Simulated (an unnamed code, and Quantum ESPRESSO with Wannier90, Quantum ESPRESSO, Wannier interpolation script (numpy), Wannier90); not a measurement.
# Do two codes agree on the Hall response of TaP?

Aim: run one cell of TaP through two programs and see how far the Hall conductivities agree.

Main program and level: unnamed code, and Quantum ESPRESSO with Wannier90; PBE, plane waves, spinors with spin–orbit coupling; Wannier interpolation.

**1. The starting structure**

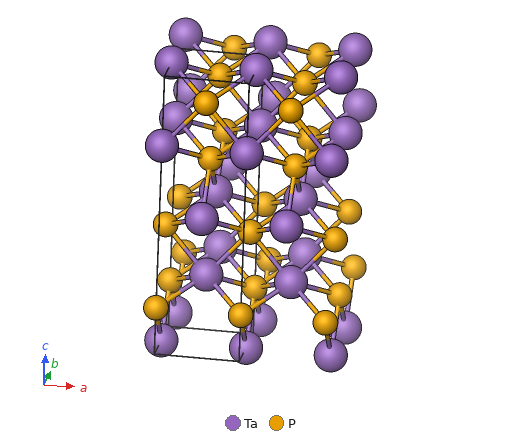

The starting structure, seen slightly off an axis (tantalum purple, phosphorus orange). 2×2×1 cells are drawn. This picture shows the conventional cell, with its axes. Some periodic images of atoms are drawn too.

Coordinates:

```cif
data_structure
_symmetry_space_group_name_H-M 'P 1'
_symmetry_Int_Tables_number 1
_cell_length_a 6.1665
_cell_length_b 6.1665
_cell_length_c 6.1665
_cell_angle_alpha 148.719
_cell_angle_beta 148.719
_cell_angle_gamma 44.825
_cell_volume 63.02
loop_
_atom_site_label
_atom_site_type_symbol
_atom_site_fract_x
_atom_site_fract_y
_atom_site_fract_z
_atom_site_occupancy
Ta1 Ta 0.74958 0.24958 0.50000 1
Ta2 Ta 0.99958 0.99958 0.00000 1
P3 P 0.16642 0.66642 0.50000 1
P4 P 0.41642 0.41642 0.00000 1
```

The cell is taken from the Materials Project. The cell comes from a database of computed structures and need not be a phase that has been made.

**2. Self-consistent run, the unnamed code**

A spin Hall current needs spin–orbit coupling here, so the states are spinors from the start. The run fixes the density and the energy scale for the windows of the Wannier step. A path through the zone is solved too, as a test for the model.

Contents of input.yaml:

```yaml
crystal:
  lattice:
    - [-1.6624996, 1.6624996, 5.70069652]
    - [1.6624996, -1.6624996, 5.70069652]
    - [1.6624996, 1.6624996, -5.70069652]
  atoms:
    - { symbol: Ta, position: [0.74958442, 0.24958442, 0.5] }
    - { symbol: Ta, position: [0.99958442, 0.99958442, 0.0] }
    - { symbol: P, position: [0.16641757, 0.66641757, 0.5] }
    - { symbol: P, position: [0.41641757, 0.41641757, 0.0] }
kpoints:
  mp_grid: { grid: [7, 7, 7] }
  band_path:
    path:
      - [0.0, 0.0, 0.0]
      - [0.0, 0.0, 0.5]
      - [0.25, 0.25, 0.25]
      - [0.0, 0.5, 0.0]
      - [0.0, 0.0, 0.0]
      - [0.5, 0.5, -0.5]
    npoints: 15
scf:
  occupations: { method: fermi_dirac, width: 0.05 }
  n_extra_bands: 34
  max_iter: 120
hamiltonian:
  xc: pbe
magnetization:
  noncollinear: true
  spin_orbit: true
output:
  write_bands: true
  eigenvalues: true
checkpoint:
  write: ck
```

Command:

```sh
dft run input.yaml --threads 4 --pin off --max-ram 9216MiB --backend cpu --events-out ev --progress --plain --runs-dir out
```

Numbers of over 12 decimals in the logs are rounded to 6 here.

Output:

```text
[...]
k-point 0: bands = [... 32 lower, 14.3551, 14.3551, 14.4503, 14.4503, 17.1101, 17.1101, 18.0487, 18.0487, ... 30 higher]
  k-point 1: bands = [... 32 lower, 14.7820, 14.8364, 15.0167, 15.1212, 16.2956, 16.4987, 16.6754, 16.8716, ... 30 higher]
  k-point 2: bands = [... 32 lower, 15.0073, 15.1875, 15.2070, 15.3500, 16.3980, 16.6286, 17.5416, 17.7906, ... 30 higher]
  k-point 39: bands = [... 32 lower, 14.3969, 14.4005, 15.5384, 15.5789, 16.6771, 16.8020, 17.9692, 18.0821, ... 30 higher]
[key lines of the parts left out:]
SCF converged after 7 iterations
Magnetization: |M| = 0.0000 μB,  M = (+0.0000, +0.0000, +0.0000) μB
Free energy (F): -21424.822400 eV
Fermi energy:    16.062292 eV
```

It took 20 s on 4 threads of Arm Neoverse V2, shared host; peak memory 0.78 GiB; 80 s of CPU time.

This step gave:

```
Fermi energy                      : 16.06 eV
gap, the smaller of mesh and path : 0.014 eV
```

The run, held to time reversal, converged; its Fermi energy lies at 16.06 eV on this program's zero.

**3. Overlaps and projections**

The dense sums are done on a tight-binding model made from this coarse mesh. The frozen window covers the Fermi energy, where the model has to be best; the outer window reaches high to give the trial orbitals states to project on.

Trial orbitals: Ta 6s, Ta 6p, Ta 5d, P 3s and P 3p (52 spinor functions). The windows are counted from the Fermi energy of the run before: outer to 39.6 eV above it, frozen to 2.0 eV.

input.yaml, the sections that differ from step 2:

```yaml
kpoints:
  mp_grid: { grid: [7, 7, 7] }
checkpoint:
  read: ck
output:
  wannier:
    kmesh: [5, 5, 5]
    projections:
      - { species: Ta, l: s, shell: 6 }
      - { species: Ta, l: p, shell: 6 }
      - { species: Ta, l: d, shell: 5 }
      - { species: P, l: s, shell: 3 }
      - { species: P, l: p, shell: 3 }
    seedname: w
    disentanglement:
      window: [2.18, 55.65]
      frozen_window: [2.18, 18.06]
      conv_tol: 1.0e-07
      mix: 1.0
    minimise: true
    conv_tol: 1.0e-05
    max_iter: 1500
    write_tb: true
# crystal, scf, hamiltonian, magnetization: as in step 2
```

Output:

```text
[...]
Ta: the file doesn't list 6p, so it is added from the neutral free atom; the dataset's partial waves leave at most 8.4e-4 of an orbital's norm unspanned inside its sphere
[...]
Crystal: 4 atoms, lattice volume = 63.025 Å³
Basis set: ecut = 420 eV, 1215 PW (Γ), FFT grids on a1+a3, a2+a3, a3
[...]
WARN: <dir> 1122 periodic images of 1118 elements of H(R) lie 4.88e-4 to 1.95e-3 Å beyond their element's nearest image, near the 9.77e-4 Å window within which an element is shared among its images; whether they share it moves the interpolated H(k) by 3.4e-2 eV (Frobenius norm, root mean square over the Brillouin zone); at the model's own mesh points H(k) does not change
[key lines of the parts left out:]
SCF converged after 2 iterations
Magnetization: |M| = 0.0000 μB,  M = (+0.0000, +0.0000, +0.0000) μB
Free energy (F): -21424.822400 eV
Fermi energy:    16.062295 eV
```

Wall time 2.9 min (4 threads); peak memory 2.2 GiB.

This step gave:

```yaml
gauge_invariant_spread: 48.15 Å²
total_spread: 59.79 Å²
line_searches_of_the_spread: 89
subspace_iterations: 941
mean_miss_of_frozen_states_between_mesh_points: 0.008373 eV
```

The run warns that some states missed the solver's threshold; the test on the path below shows whether that reached the model.

**4. Sums over the zone**

The spin Berry curvature peaks sharply where spin–orbit coupling splits states near the Fermi energy, so the sum is repeated on finer meshes, and a temperature smooths the occupation step.

A script picks the subspace from the projections, lowers the spread by a short descent, and takes spin and orbital operators from the orthonormalised projections. Pairs of states closer than 0.02 eV are damped in the spin and orbital sums (the key broadening serves the optics alone). Meshes are rounded to multiples of the Wannier mesh, and the results are averaged over the point group, which imposes its zeros and equalities. The tops of the windows are set anew from the energies on the Wannier mesh. The key l_leaves_out drops the listed p shells from the orbital operator. 

Contents of berry.in:

```
seed = w
model = projections
fermi_energy = 16.06229
temperature = 300
threads = 4
electrons = 20
meshes = 15 15 15  35 35 35  55 55 55
reduce_mesh = true
outer_window = 2.18 55.53
frozen_window = 2.18 18.06
subspace_iterations = 15
spread_steps = 150
start = atomic
l_leaves_out = 3 4  # p shells of the metals
broadening = 0.05
plane = -0.5 -0.0 -0.5  1 0 0  0 0 1
plane_points = 61
node_window = 0.2
node_mesh = 10
bands_file = bands.tsv
path = 0 0 0  -0 0 0.5  0.25 0.25 0.25  -0 0.5 0  0 0 0  0.5 0.5 -0.5
check_window = 1.5
```

Command:

```sh
python berry.py berry.in
```

Output:

```text
Wannier interpolation of Berry-phase quantities

 bands 148, functions 52, k-points 125 (5 5 5), neighbours 10
 states in the outer window: 120 to 131; frozen: 20 to 26
 subspace: Omega_I = 48.3987 A^2 after 15 iterations; least singular value of the projections 1.19e-01; spread descent 76 steps; share on the trial orbitals 0.9853
 total spread 70.4386 A^2
   n      centre (A)                     spread (A^2)
   1    0.0000    1.6625    3.6955     1.3521
   2    0.0000    1.6625    3.6955     1.3521
   3    0.0000    0.0000   12.2465     1.3521
   4    0.0000    0.0000   12.2465     1.3521
   5    0.0000    1.6625    1.8854     1.2926
   6    0.0000    1.6625    1.8854     1.2926
[...]
sums are averaged over 16 operations of the point group (8 with time reversal)
 Fermi level of the model for 20 electrons at 300 K: 16.0623 eV (+0 meV from the typed one)

 bands on the path within 1.5 eV of the Fermi level: miss against the run's own, r.m.s. 16.4 meV, largest 51 meV (751 levels)
 model ready after 72 s

 anomalous Hall conductivity at the Fermi level (S/cm)
   mesh            T = 0: yz          zx          xy    |  T: yz          zx          xy       seconds   points summed
   15   15   15          0.0         0.0         0.0  |         0.0         0.0         0.0       6.5      3375
   35   35   35          0.0         0.0         0.0  |         0.0         0.0         0.0       9.0      5000
   55   55   55          0.0         0.0         0.0  |         0.0         0.0         0.0      27.1     15750
 mesh 15 15 15: spin Hall z:xy x:yz y:zx    -524.9    -316.8    -225.8; orbital    1908.9    1883.0    2434.9; Nernst   0.000   0.000   0.000
 mesh 35 35 35: spin Hall z:xy x:yz y:zx    -267.1    -261.8    -442.7; orbital    2011.7    1893.8    2640.0; Nernst   0.000   0.000   0.000
 mesh 55 55 55: spin Hall z:xy x:yz y:zx    -372.6    -244.5    -331.4; orbital    1948.7    1896.1    2532.8; Nernst   0.000   0.000   0.000
 largest part removed by the averaging on the shifted mesh 15 15 15 (noise of model and mesh): ahc 164, shc 124, ohc 200

 at the Fermi level, T = 300 K: states below 20.000, density of states 0.138 /eV a cell
[...]
plasma energies xx yy zz (eV):    0.880    0.880    0.602
[...]
spin Hall conductivity ((hbar/e) S/cm); rows current, columns field
   x         0.0        0.0        0.0
             0.0        0.0     -244.5
             0.0      331.4        0.0
   y         0.0        0.0      244.5
             0.0        0.0        0.0
          -331.4        0.0        0.0
   z         0.0     -372.6        0.0
           372.6        0.0        0.0
             0.0        0.0        0.0
 orbital (atom-centred) Hall conductivity ((hbar/e) S/cm); rows current, columns field
   x         0.0        0.0        0.0
             0.0        0.0     1896.1
             0.0    -2532.8        0.0
   y         0.0        0.0    -1896.1
             0.0        0.0        0.0
          2532.8        0.0        0.0
   z         0.0     1948.7        0.0
         -1948.7        0.0        0.0
             0.0        0.0        0.0
 Berry curvature dipole D_ab:   0.0000  -0.1067   0.0000   0.1067   0.0000   0.0000   0.0000   0.0000   0.0000

[...]
curvature map on 61 x 61 points: largest |Omega| x y z (A^2)       57.3       57.0       54.0

 touching points of neighbouring bands within 0.2 eV: 8 found (4 s; the search isn't exhaustive)
    k (fractional)              lower band  E-EF (eV)  Chern number
  -0.4786  -0.0952   0.1041       21       0.068       -1
  -0.0947  -0.4779   0.1036       21       0.069       +1
   0.4786   0.0952  -0.1041       21       0.068       -1
   0.0947   0.4779  -0.1036       21       0.069       +1
  -0.1045  -0.4711   0.4798       21       0.068       +1
  -0.4786  -0.0961   0.4697       21       0.067       +1
   0.1685   0.4229  -0.4396       20       0.021       +1
   0.4233   0.1684  -0.4396       20       0.021       -1

 done after 136 s
```

Wall time 2.3 min (4 threads); peak memory 2 GiB.

The model follows the run's bands within 1.5 eV of the Fermi energy to 16 meV r.m.s. and 51 meV at worst, inside the 50 and 400 meV that were set as limits.

On the meshes from coarse to fine the spin Hall component z:xy at 300 K reads -525, -267 and -373 (hbar/e) S/cm. The last step changes it by about 28 %, so the sum is not converged.

T = 300 K, mesh [55, 55, 55]. Table of spin Hall conductivity by shift of the Fermi energy, zero at the neutral filling; values in (hbar/e) S/cm:

| shift of the Fermi energy (eV) | z:xy | x:yz | y:zx |
| --- | --- | --- | --- |
| -1.50 | -581 | 113 | 41.4 |
| -1.25 | -498 | -191 | -133 |
| -1.00 | -704 | -302 | -430 |
| -0.75 | -233 | -361 | -358 |
| -0.50 | -326 | -255 | -155 |
| -0.25 | -625 | -267 | -193 |
| 0.00 | -373 | -244 | -331 |
| 0.25 | -234 | -54.9 | 121 |
| 0.50 | -335 | 34.4 | -12.4 |
| 0.75 | -15.3 | 61.7 | -7 |
| 1.00 | 78.4 | 38.1 | 18.3 |
| 1.25 | 51.8 | -154 | -122 |
| 1.50 | 76.8 | -345 | -211 |

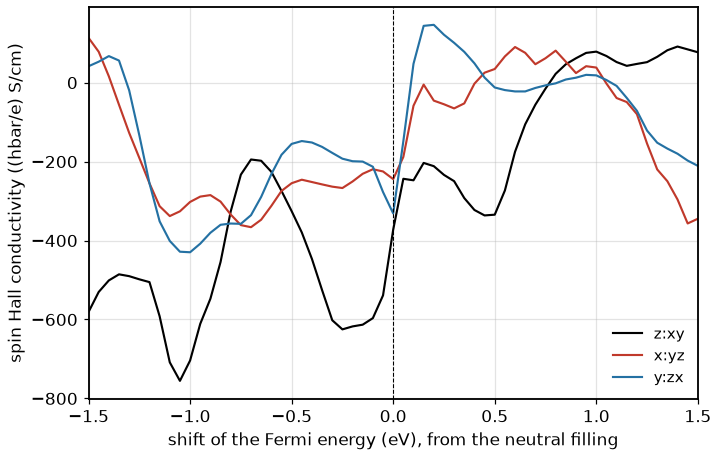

Spin Hall conductivity against shift of the Fermi energy.

**5. The state with spin–orbit coupling, Quantum ESPRESSO**

The second program starts from the same cell.

Contents of scf.in:

```
&control
  calculation = 'scf', prefix = 'w', outdir = './tmp', pseudo_dir = './pseudo'
/
&system
  ibrav = 0, nat = 4, ntyp = 2
  ecutwfc = 44
  occupations = 'smearing', smearing = 'fd', degauss = 0.003675
  nbnd = 71
  noncolin = .true., lspinorb = .true.
/
&electrons
  conv_thr = 1e-09, mixing_beta = 0.4, mixing_mode = 'plain', electron_maxstep = 100
/
CELL_PARAMETERS angstrom
 -1.66249960 1.66249960 5.70069652
 1.66249960 -1.66249960 5.70069652
 1.66249960 1.66249960 -5.70069652
ATOMIC_SPECIES
 Ta 1.0 Ta.upf
 P 1.0 P.upf
ATOMIC_POSITIONS crystal
 Ta 0.74958442 0.24958442 0.50000000
 Ta 0.99958442 0.99958442 0.00000000
 P 0.16641757 0.66641757 0.50000000
 P 0.41641757 0.41641757 0.00000000
K_POINTS automatic
 7 7 7 0 0 0
```

Command:

```sh
OMP_NUM_THREADS=1 mpirun -n 4 pw.x -nk 4 -in scf.in > scf.out
```

Output:

```text
[excerpt: banner, timings and solver notes left out]
Program PWSCF v.7.5 starts
     bravais-lattice index     =            0
     lattice parameter (alat)  =      11.6530  a.u.
     unit-cell volume          =     425.3120 (a.u.)^3
     number of atoms/cell      =            4
     number of atomic types    =            2
     number of electrons       =        36.00
     number of Kohn-Sham states=           71
[...]
Called by electrons:
     Called by c_bands:
     Called by *egterg:
     Called by h_psi:
     General routines
     Parallel routines
=------------------------------------------------------------------------------=
   JOB DONE.
=------------------------------------------------------------------------------=
=------------------------------------------------------------------------------=
   JOB DONE.
=------------------------------------------------------------------------------=
[key lines of the parts left out:]
!    total energy              =    -288.90812498 Ry
the Fermi energy is    15.9501 ev
convergence has been achieved in   8 iterations
```

Numbers from this step:

```yaml
fermi_energy: 15.95 eV
```

The run, held to time reversal, converged; its Fermi energy lies at 15.95 eV on this program's zero.

**6. States on the Wannier mesh**

This interface needs every point of a uniform mesh, without symmetry, and many empty states for the outer window.

Contents of nscf.in:

```
&control
  calculation = 'nscf', prefix = 'w', outdir = './tmp', pseudo_dir = './pseudo', verbosity = 'low'
/
&system
  ibrav = 0, nat = 4, ntyp = 2
  ecutwfc = 44
  occupations = 'smearing', smearing = 'fd', degauss = 0.003675
  nbnd = 122
  noncolin = .true., lspinorb = .true.
  nosym = .true., noinv = .true.
/
&electrons
  conv_thr = 1e-09, mixing_beta = 0.4, mixing_mode = 'plain', electron_maxstep = 100, diago_full_acc = .true.
/
CELL_PARAMETERS angstrom
 -1.66249960 1.66249960 5.70069652
 1.66249960 -1.66249960 5.70069652
 1.66249960 1.66249960 -5.70069652
ATOMIC_SPECIES
 Ta 1.0 Ta.upf
 P 1.0 P.upf
ATOMIC_POSITIONS crystal
 Ta 0.74958442 0.24958442 0.50000000
 Ta 0.99958442 0.99958442 0.00000000
 P 0.16641757 0.66641757 0.50000000
 P 0.41641757 0.41641757 0.00000000
K_POINTS crystal
125
 0.0000000000 0.0000000000 0.0000000000 0.00800000
 0.0000000000 0.0000000000 0.2000000000 0.00800000
 0.0000000000 0.0000000000 0.4000000000 0.00800000
 ... (the rest of the uniform mesh)
```

Command:

```sh
OMP_NUM_THREADS=1 mpirun -n 4 pw.x -nk 4 -in nscf.in > nscf.out
```

Output:

```text
[excerpt: banner, timings and solver notes left out]
[banner, memory and clock lines left out]
     bravais-lattice index     =            0
     lattice parameter (alat)  =      11.6530  a.u.
     unit-cell volume          =     425.3120 (a.u.)^3
     number of atoms/cell      =            4
     number of atomic types    =            2
     number of electrons       =        36.00
     number of Kohn-Sham states=          122
     kinetic-energy cutoff     =      44.0000  Ry
     charge density cutoff     =     176.0000  Ry
[...]
Dense  grid:    16761 G-vectors     FFT dimensions: (  50,  50,  50)
     The potential is recalculated from file :
     ./tmp/w.save/charge-density
     Starting wfcs are   56 randomized atomic wfcs +   66 random wfcs
     Band Structure Calculation
     End of band structure calculation
     Number of k-points >= 100: set verbosity='high' to print the bands.
     the Fermi energy is    15.9408 ev
     (compare with:    15.9501 eV, computed in scf)
     XML data file, pseudopotentials, collected wavefunctions
```

**7. The interface to Wannier90**

Overlaps between neighbouring points give spreads and the position operator; the spin matrices serve the spin current.

Contents of pw2wan.in:

```
&inputpp
  outdir = './tmp', prefix = 'w', seedname = 'w'
  write_mmn = .true., write_amn = .true., write_spn = .true., spn_formatted = .true.
/
```

Command:

```sh
OMP_NUM_THREADS=1 mpirun -n 4 pw2wannier90.x -in pw2wan.in > pw2wannier90.out
```

Output:

```text
[excerpt: banner, timings and solver notes left out]
[banner, memory and clock lines left out]
     Reading nscf_save data
     ./tmp/w.save/
     IMPORTANT: XC functional enforced from input :
     Exchange-correlation= PBE
                           (   1   4   3   4   0   0   0)
     Any further DFT definition will be discarded
     Please, verify this is what you really want
     Reading collected, re-writing distributed wavefunctions
      Spin CASE ( non-collinear )
  Wannier mode is: standalone
  -----------------
  *** Reading nnkp
  -----------------
[...]
0.000000    0.269602    0.461454  1  1  1    1.000000
[... cut ...]
  *** Compute  A projections
  Number of local k points =      125
  AMN calculated
  ---------------
  *** Compute  M
  ---------------
  Number of local k points =      125
  MMN calculated
  ------------------
  *** Compute  Spin
  ------------------
  Number of local k points =      125
  SPIN calculated
  *** Orbital terms are not computed
  *** SHC terms are not computed
  ----------------
  *** Write bands
  ----------------
  *** Plot info is not printed
  *** Parity info is not printed
  ------------
  *** Stop pp
  ------------
     Internal routines:
     Internal routines:
```

(Continued in part 2 of 2.)

[Logs and program files are shortened in this print: banners, set-up blocks, solver, clock and traceback lines can be left out without a mark of their own.]

[Logs are printed without paths, hosts, clocks, repeated set-up lines and the standing remarks that a program may print on its own settings, such as how far it seeks lower states.]

[Hosts, paths, dates, database ids (printed as entryN), source tags and the programs' standing remarks are cut or masked in the printed files.]

[Where a cell is said to come from a database of computed structures, the database is the Materials Project.]

[Lattice constants of own cells that a recipe calls measured were typed without a cited source.]
